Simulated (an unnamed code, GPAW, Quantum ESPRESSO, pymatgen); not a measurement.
# How much do settings and programs move the PBEsol cell of YRh2?

The experiment: a structure determination of YRh2 (Zeitschrift fuer Metallkunde 64 197 1973; from the Crystallography Open Database) gives coordinates of symmetry Fd-3m and, in the standard setting, a = 7.4980 Å; the temperature isn't stated. Of 2 other database entries left by a screen for date, conditions and known doubts (one for each paper, copies merged, outliers from papers on other subjects dropped), 1 agrees within 0.3 % on the edges; their volumes differ by -1.6 to -0.4 %. The calculations give a static lattice, without the thermal and zero-point expansion that the measured cell holds, so a cell somewhat smaller than measured can be the better one. Before PBEsol is judged against this, how far do numerical settings and the program move its result?

Method: plane-wave DFT, scalar-relativistic, without spin-orbit coupling; levels PBEsol, program as each step says, in the unnamed code.

## Step 1: Starting point

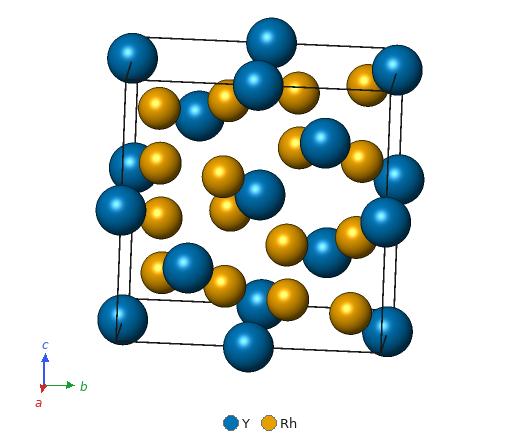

The starting structure, seen slightly off an axis (yttrium blue, rhodium orange). This picture shows the conventional cell, with its axes. Some periodic images of atoms are drawn too.

## Step 2: PBEsol, the base run

PBEsol is the base level; it sets the cell against which the other runs are read. The cutoff is 420 eV.

File input.yaml:

```yaml
crystal:
  lattice:
    - [0.0, 3.749, 3.749]
    - [3.749, 0.0, 3.749]
    - [3.749, 3.749, 0.0]
  atoms:
    - { symbol: "Y", position: [0.0, 0.0, 0.0] }
    - { symbol: "Y", position: [0.25, 0.25, 0.25] }
    - { symbol: Rh, position: [0.625, 0.625, 0.625] }
    - { symbol: Rh, position: [0.125, 0.625, 0.625] }
    - { symbol: Rh, position: [0.625, 0.625, 0.125] }
    - { symbol: Rh, position: [0.625, 0.125, 0.625] }
kpoints:
  mp_grid: { grid: [8, 8, 8] }
scf:
  occupations: { method: fermi_dirac, width: 0.05 }
hamiltonian:
  xc: pbesol
  pseudopotentials: { kind: paw, paw: { folder: soft_1 }, xc_functional: pbe }
relax:
  f_tol: 0.01
  max_steps: 60
  cell: { stress_tol: 0.02 }
output:
  forces: true
  stress: true
  write_density: true
  write_potential: true
  elf: true
  volumetric_format: npy
```

Launch:

```
$ dft run input.yaml --threads 4 --pin off --max-ram 10240MiB --backend cpu --events-out ev --progress --plain --runs-dir out
```

Numbers of over 12 decimals in the logs are rounded to 6 here.

What it wrote:

```text
Engine: dft, aarch64-unknown-linux-gnu
Pseudopotentials: kind: paw
Pseudopotential: Y, paw, valence charge 11, recommended cutoff 420 eV (normal), soft_1/Y.paw
Pseudopotential: Rh, paw, valence charge 17, recommended cutoff 420 eV (normal), soft_1/Rh.paw
Functional definition: PBEsol
  exchange = pbesol_x
  correlation = pbesol_c
Crystal: 6 atoms, lattice volume = 105.384 Å³
Basis set: ecut = 420 eV, 2085 PW (Γ), exchange–correlation on 72×72×72 points (8 copies of the dense FFT grid, shifted against one another)
Bands: 54, of which v1, the nominal top of the filled ones, is band 45 counted from 1 (44 counted from 0)
Symmetry: 48 space group operations
Space group: Fd-3m (ITA 227), of the structure as read, at distance tolerance 4.7e-5 Å
k-points: 29 of 512
Non-local potential: Y, projectors of the file, l = 0: 3, l = 1: 2, l = 2: 2, l = 3: 1
Non-local potential: Rh, projectors of the file, l = 0: 3, l = 1: 2, l = 2: 2, l = 3: 1
PAW form: soft (Blöchl's): semilocal exchange-correlation on the pseudo side does not see the compensation charge
PAW frozen core: Y, regenerated for the run's functional, and the local potential with it (the file was generated under x = pbe(κ = 0.804, μ = 0.219515), c = pbe(β = 0.066725))
PAW frozen core: Rh, regenerated for the run's functional, and the local potential with it (the file was generated under x = pbe(κ = 0.804, μ = 0.219515), c = pbe(β = 0.066725))
PAW one-centre angular grid: Y, 590 points (default); XC on 64 Gauss nodes
PAW one-centre angular grid: Rh, 590 points (default); XC on 64 Gauss nodes
Initial density: superposition of atomic densities (chi_scale 0.1, normalization cell, long waves kept (reshape's long-wave potential 0.00 eV rms))
Initial wavefunctions: pseudopotential atomic-orbital guess
Functional: x = pbesol(κ = 0.804, μ = 0.123457), c = pbesol(β = 0.046)
SCF iter   1: F=—  HF=-32968.274241 eV  |F-HF|=—  |Δ(HF+E_count)|=         —  Δρ=2.90e-1  dr2=1.95e2  ethr=3.10e-3  ⟨swp⟩=5.2  Hψ=4738  notcnv=0
preconditioner: auto → Kerker (q_TF=auto, 2.657 Å⁻¹)  [metal: Δε(μ)=0.023 eV  Ē_g=9.220 eV  σ=0.050 eV  W_gap=0.11  n_scr=26 (ndim 8)  ℏωp=26.6 eV  f_vac=0.000  D(μ)=6.20/eV (n_scr^D=58)]
SCF iter   2: F=—  HF=-32951.829294 eV  |F-HF|=—  |Δ(HF+E_count)|=    1.64e1  Δρ=9.43e-2  dr2=2.28e1  ethr=3.10e-3  ⟨swp⟩=3.1  Hψ=3729  notcnv=0  defer=1
SCF iter   3: F=—  HF=-32949.872165 eV  |F-HF|=—  |Δ(HF+E_count)|=    1.96e0  Δρ=2.18e-2  dr2=9.31e-1  ethr=3.10e-3  ⟨swp⟩=2.7  Hψ=2675  notcnv=0  defer=9
SCF iter   4: F=—  HF=-32949.714311 eV  |F-HF|=—  |Δ(HF+E_count)|=   1.58e-1  Δρ=6.41e-3  dr2=5.44e-2  ethr=1.03e-3  ⟨swp⟩=2.8  Hψ=2495  notcnv=0  defer=16
SCF iter   5: F=—  HF=-32949.709986 eV  |F-HF|=—  |Δ(HF+E_count)|=   4.32e-3  Δρ=2.06e-3  dr2=7.21e-3  ethr=6.05e-5  ⟨swp⟩=2.7  Hψ=2792  notcnv=0  defer=26
SCF iter   6: F=—  HF=-32949.708907 eV  |F-HF|=—  |Δ(HF+E_count)|=   1.08e-3  Δρ=4.38e-4  dr2=2.13e-4  ethr=8.01e-6  ⟨swp⟩=2.0  Hψ=2110  notcnv=0  defer=26
SCF iter   7: F=—  HF=-32949.708851 eV  |F-HF|=—  |Δ(HF+E_count)|=   5.55e-5  Δρ=8.31e-5  dr2=9.56e-6  ethr=2.37e-7  ⟨swp⟩=2.0  Hψ=2286  notcnv=0  defer=26
SCF iter   8: F=—  HF=-32949.708852 eV  |F-HF|=—  |Δ(HF+E_count)|=   1.01e-7  Δρ=1.17e-5  dr2=1.76e-7  ethr=1.06e-8  ⟨swp⟩=2.1  Hψ=2366  notcnv=0  defer=26
SCF iter   9: F=-32949.708852 eV  HF=-32949.708852 eV  |F-HF|=1.72e-9  |Δ(HF+E_count)|=   4.29e-8  Δρ=2.31e-6  dr2=4.31e-9  ethr=1.11e-10  ⟨swp⟩=7.2  Hψ=8241  notcnv=0
SCF 1 converged in 9 iterations: F = -32949.708852 eV  dr2 = 4.31e-9
  greatest PAW one-centre occupation: 0.999 electrons in one spin orbital (limit 2), on the Rh atom at site 3 (counted from 0), in its partial waves of l = 0
relax step   1: F+E_penalty+E_count = -32949.70885154 eV  Δ(F+E_penalty+E_count) = +0.000e0 eV  max|allowed force component| = 5.011e-18 eV/Å  Δτ_max = 0.0000 Å  P = -3.552 GPa  Ω = 105.384 Å³  (9 SCF iters, dr2 threshold 1.00e-7 eV, accepted)
[...]
relax step   2: F+E_penalty+E_count = -32949.69515903 eV  Δ(F+E_penalty+E_count) = +1.369e-2 eV  max|allowed force component| = 2.390e-17 eV/Å  Δτ_max = 0.0000 Å  P = +4.917 GPa  Ω = 100.401 Å³  energy of the carried Pulay correction = +1.592e-3 eV  (6 SCF iters, dr2 threshold 6.00e-7 eV, rejected (line search))
[...]
relax step   3: F+E_penalty+E_count = -32949.73499249 eV  Δ(F+E_penalty+E_count) = -2.614e-2 eV  max|allowed force component| = 2.159e-17 eV/Å  Δτ_max = 0.0000 Å  P = -0.179 GPa  Ω = 103.235 Å³  energy of the carried Pulay correction = +6.773e-4 eV  (9 SCF iters, accepted)
[...]
relax step   4: F+E_penalty+E_count = -32949.73508791 eV  Δ(F+E_penalty+E_count) = -9.542e-5 eV  max|allowed force component| = 3.065e-17 eV/Å  Δτ_max = 0.0000 Å  P = +0.007 GPa  Ω = 103.124 Å³  energy of the carried Pulay correction = +7.129e-4 eV  (6 SCF iters, dr2 threshold 8.01e-8 eV, accepted)
[...]
relax step   5: F+E_penalty+E_count = -32949.73439748 eV  Δ(F+E_penalty+E_count) = +6.904e-4 eV  max|allowed force component| = 2.139e-17 eV/Å  Δτ_max = 0.0000 Å  P = +0.011 GPa  Ω = 103.124 Å³  stress off target by 1.10e-2 GPa  SCF on the basis re-selected at this cell (its energy is not comparable with the rows above)  (9 SCF iters)
basis re-selected at this cell: Δ(F+E_penalty+E_count) = +6.904e-4 eV, ΔP = +0.004 GPa vs the last step (what re-selecting the basis moved, of the pressure what is left beyond the Pulay correction that the steps carried, after the strain that the cell walked since its last selection, with what the two solves' SCF thresholds leave and, on support functions, any second-order correction that the steps lacked; it is no m [...]
SCF converged after 9 iterations
Free energy (F): -32949.734397 eV
Harris-Foulkes:  -32949.734397 eV  (|F-HF|=7.28e-12)
Internal energy: -32949.713359 eV  (E = F + TS)
E sigma→0 (E₀):  -32949.723878 eV
Entropy (-TS):   -0.021038 eV (-3.506 meV/atom)
Fermi energy:    17.908594 eV
--- Per-component energies (eV) ---
  E_band       = -664.581779
  E_kinetic    = 2793.439821
  E_local      = -8745.992384  (includes V_loc(G=0)·N_el)
  E_nonlocal   = 1259.306063
  E_hartree    = 3349.710561
  E_xc         = -1162.342485
  E_vxc        = -1427.552868  (∫ρ·V_xc dr)
  E_paw        = -19691.117901  (= ΣΔE_a)
  E_vpaw       = -1243.204022  (= ΣTr[D̂ρ^β])
  E_aug_tail   = 0.000488  (compensation charges beyond the density's cutoff)
  E_ewald      = -10754.119871
  E_core_change = 1.402349  (= ΣΔE_core)
  E_smearing   = -0.021038  (= −TS)
  E_closure    = -0.000000  (closes the sum)
  Σ components = -32949.734397   (vs F -32949.734397, Δ=0.00e0)
--- Forces (eV/Å), atoms counted from 1 ---
  atom   1  Y     -0.00000000     0.00000000     0.00000000
  atom   2  Y      0.00000000    -0.00000000    -0.00000000
  atom   3  Rh     0.00000000    -0.00000000     0.00000000
  atom   4  Rh     0.00000000    -0.00000000     0.00000000
  atom   5  Rh     0.00000000    -0.00000000     0.00000000
  atom   6  Rh     0.00000000     0.00000000    -0.00000000
  max |Σ_I F_I| component: 1.39e-17 eV/Å
--- Stress (GPa, compression-positive) ---
        0.010976       0.000000       0.000000
        0.000000       0.010976      -0.000000
        0.000000      -0.000000       0.010976
  P = ⅓ Tr σ = 0.0110 GPa (0.110 kbar)
--- Band table (eV; the first three rows and the last of 29) ---
  k-point 0: bands = [... 41 lower, 17.1870, 17.4150, 17.4150, 18.3665, 18.3665, 18.3665, 19.4014, 19.4014, ... 5 higher]
  k-point 1: bands = [... 41 lower, 17.1588, 17.7238, 17.7238, 18.1730, 18.3353, 18.3353, 19.2314, 19.4013, ... 5 higher]
  k-point 2: bands = [... 41 lower, 17.1505, 17.3675, 17.6185, 17.6185, 18.7995, 18.8124, 18.8124, 19.4011, ... 5 higher]
  k-point 28: bands = [... 41 lower, 16.5073, 16.6885, 16.6885, 17.8031, 17.8031, 18.7908, 18.7908, 20.1280, ... 5 higher]
--- Relaxed structure (4 steps of the walk, 3 accepted, 1 SCFs on fresh bases) ---
  F+E_penalty+E_count = -32949.73439748 eV   max|allowed force component| = 2.139e-17 eV/Å   (the final SCF, on the basis selected at the relaxed cell)
  cell:  # Å, volume = 103.1239 Å³
    - [0, 3.722000, 3.722000]
    - [3.722000, 0, 3.722000]
    - [3.722000, 3.722000, 0]
  atoms:
    - { symbol: Y, position: [0, 0, 0] }
    - { symbol: Y, position: [0.25, 0.25, 0.25] }
    - { symbol: Rh, position: [0.625, 0.625, 0.625] }
    - { symbol: Rh, position: [0.125000, 0.625, 0.625] }
    - { symbol: Rh, position: [0.625, 0.625, 0.125000] }
    - { symbol: Rh, position: [0.625, 0.125000, 0.625] }
```

Run time: 13 s. Hardware: 4 threads of Arm Neoverse V1, shared host; peak memory 0.46 GiB; 49 s of CPU time.

The PAW files were generated with PBE; the program regenerates their frozen core and local potential for this functional.

Step by step:

| step | energy less that of the first step (eV) | largest force component (eV/Å) | pressure (GPa) | volume (Å³) |
| --- | --- | --- | --- | --- |
| 1 | 0.0000 | 0.0000 | -3.55 | 105.38 |
| 2 | 0.0137 | 0.0000 | 4.92 | 100.40 |
| 3 | -0.0261 | 0.0000 | -0.18 | 103.24 |
| 4 | -0.0262 | 0.0000 | 0.01 | 103.12 |
| 5* | -0.0255 | 0.0000 | 0.01 | 103.12 |

Relaxation steps marked * repeat the geometry before them on a plane-wave basis chosen anew for their cell, so energy and pressure can jump there. Relaxation step 2 was tried and not accepted.

Forces are held to the 48 operations that the run works with; a distortion that breaks them can't arise in this run.

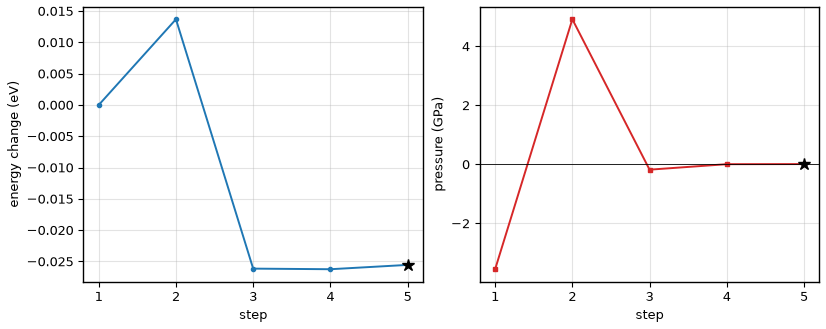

Energy and pressure along the relaxation. Stars mark steps on a basis chosen anew.

```
conventional cell, symmetrised  before  after  change
                         a (Å)   7.498  7.444  -0.7 %
                         b (Å)   7.498  7.444  -0.7 %
                         c (Å)   7.498  7.444  -0.7 %
              volume (Å³/atom)   17.56  17.19  -2.1 %
```

The relaxed structure:

```xyz
6
Lattice="0.0000 3.7220 3.7220 3.7220 0.0000 3.7220 3.7220 3.7220 0.0000" Properties=species:S:1:pos:R:3 pbc="T T T"
Y     0.0000    0.0000    0.0000
Y     1.8610    1.8610    1.8610
Rh    4.6525    4.6525    4.6525
Rh    4.6525    2.7915    2.7915
Rh    2.7915    2.7915    4.6525
Rh    2.7915    4.6525    2.7915
```

Conventional cell: a = 7.4440 Å (-0.72 %); volume 17.187 Å³ an atom.

PBEsol: volume error -2.1 %.

## Step 3: PBEsol, cutoff 300 eV

This run takes the base input with another plane-wave cutoff. Stress converges more slowly with the basis than energy does, so cells feel a low cutoff first.

Edit input.yaml of step 2 so:

```diff
@@ -26,5 +26,3 @@
   stress: true
-  write_density: true
-  write_potential: true
-  elf: true
-  volumetric_format: npy
+basis:
+  ecutwfc: 300
```

What it wrote:

```text
Warning: basis.ecutwfc = 300 eV is below the records' recommended 420 eV, and the density's cutoff is lower with it unless basis.ecutrho_ratio is high enough to keep the records' density cutoff: compare with a run at a higher cutoff
[...]
Crystal: 6 atoms, lattice volume = 105.384 Å³
[...]
cell:  # Å, volume = 103.4706 Å³
    - [0, 3.726168, 3.726168]
    - [3.726168, 0, 3.726168]
    - [3.726168, 3.726168, 0]
  atoms:
    - { symbol: Y, position: [0, 0, 0] }
    - { symbol: Y, position: [0.25, 0.25, 0.25] }
    - { symbol: Rh, position: [0.625, 0.625, 0.625] }
    - { symbol: Rh, position: [0.125, 0.625, 0.625] }
    - { symbol: Rh, position: [0.625, 0.625, 0.125] }
    - { symbol: Rh, position: [0.625, 0.125, 0.625] }
[key lines of the parts left out:]
SCF converged after 7 iterations
Free energy (F): -32949.214484 eV
Fermi energy:    17.841805 eV
P = ⅓ Tr σ = -0.0019 GPa (-0.019 kbar)
```

The job ended after 16 s (4 threads; peak memory 0.39 GiB; 60 s of CPU time).

Conventional cell: a = 7.4523 Å (-0.61 %); volume 17.245 Å³ an atom.

PBEsol, cutoff 300 eV: volume error -1.8 %, against -2.1 % for PBEsol; the edges move by 0.11 % at most.

## Step 4: PBEsol, cutoff 600 eV

This run takes the base input with another plane-wave cutoff. Stress converges more slowly with the basis than energy does, so cells feel a low cutoff first.

Edit input.yaml of step 3 so:

```diff
@@ -27,2 +27,2 @@
 basis:
-  ecutwfc: 300
+  ecutwfc: 600
```

What it wrote:

```text
[...]
Crystal: 6 atoms, lattice volume = 105.384 Å³
Basis set: ecut = 600 eV, 3527 PW (Γ), exchange–correlation on 90×90×90 points (8 copies of the dense FFT grid, shifted against one another)
Bands: 54, of which v1, the nominal top of the filled ones, is band 45 counted from 1 (44 counted from 0)
Symmetry: 48 space group operations
[...]
k-points: 29 of 512
[...]
cell:  # Å, volume = 103.1093 Å³
    - [0, 3.721824, 3.721824]
    - [3.721824, 0, 3.721824]
    - [3.721824, 3.721824, 0]
  atoms:
    - { symbol: Y, position: [0, 0, 0] }
    - { symbol: Y, position: [0.25, 0.25, 0.25] }
    - { symbol: Rh, position: [0.625, 0.625, 0.625] }
    - { symbol: Rh, position: [0.125, 0.625, 0.625] }
    - { symbol: Rh, position: [0.625, 0.625, 0.125] }
    - { symbol: Rh, position: [0.625, 0.125, 0.625] }
[key lines of the parts left out:]
SCF converged after 9 iterations
Free energy (F): -32949.741845 eV
Fermi energy:    17.911233 eV
P = ⅓ Tr σ = 0.0078 GPa (0.078 kbar)
```

It took 18 s on 4 threads; peak memory 0.62 GiB.

Conventional cell: a = 7.4436 Å (-0.72 %); volume 17.185 Å³ an atom.

PBEsol, cutoff 600 eV: volume error -2.2 %, against -2.1 % for PBEsol; the edges move by 0.00 % at most.

## Step 5: PBEsol, k-mesh 10×10×10

This run takes the base input with another k-mesh, to see whether the cell has converged in Brillouin-zone sampling.

Edit input.yaml of step 4 so:

```diff
@@ -13,3 +13,3 @@
 kpoints:
-  mp_grid: { grid: [8, 8, 8] }
+  mp_grid: { grid: [10, 10, 10] }
 scf:
@@ -26,3 +26 @@
   stress: true
-basis:
-  ecutwfc: 600
```

What it wrote:

```text
[...]
Crystal: 6 atoms, lattice volume = 105.384 Å³
Basis set: ecut = 420 eV, 2085 PW (Γ), exchange–correlation on 72×72×72 points (8 copies of the dense FFT grid, shifted against one another)
Bands: 54, of which v1, the nominal top of the filled ones, is band 45 counted from 1 (44 counted from 0)
Symmetry: 48 space group operations
[...]
k-points: 47 of 1000
[...]
cell:  # Å, volume = 103.1293 Å³
    - [0, 3.722065, 3.722065]
    - [3.722065, 0, 3.722065]
    - [3.722065, 3.722065, 0]
  atoms:
    - { symbol: Y, position: [0, 0, 0] }
    - { symbol: Y, position: [0.250000, 0.250000, 0.250000] }
    - { symbol: Rh, position: [0.625, 0.625, 0.625] }
    - { symbol: Rh, position: [0.125000, 0.625, 0.625] }
    - { symbol: Rh, position: [0.625, 0.625, 0.125000] }
    - { symbol: Rh, position: [0.625, 0.125000, 0.625] }
[key lines of the parts left out:]
SCF converged after 9 iterations
Free energy (F): -32949.731907 eV
Fermi energy:    17.908184 eV
P = ⅓ Tr σ = 0.0110 GPa (0.110 kbar)
```

Wall time 18 s (4 threads); peak memory 0.52 GiB.

Conventional cell: a = 7.4441 Å (-0.72 %); volume 17.188 Å³ an atom.

PBEsol, k-mesh 10×10×10: volume error -2.1 %, against -2.1 % for PBEsol; the edges move by 0.00 % at most.

(Continued in part 2 of 2.)

[Logs are printed without paths, hosts, clocks, repeated set-up lines and the standing remarks that a program may print on its own settings, such as how far it seeks lower states.]

[Hosts, paths, dates, database ids (printed as entryN), source tags and the programs' standing remarks are cut or masked in the printed files.]

[Quantum ESPRESSO's closing line is left out.]

[This study's Quantum ESPRESSO runs used version 7.5.]
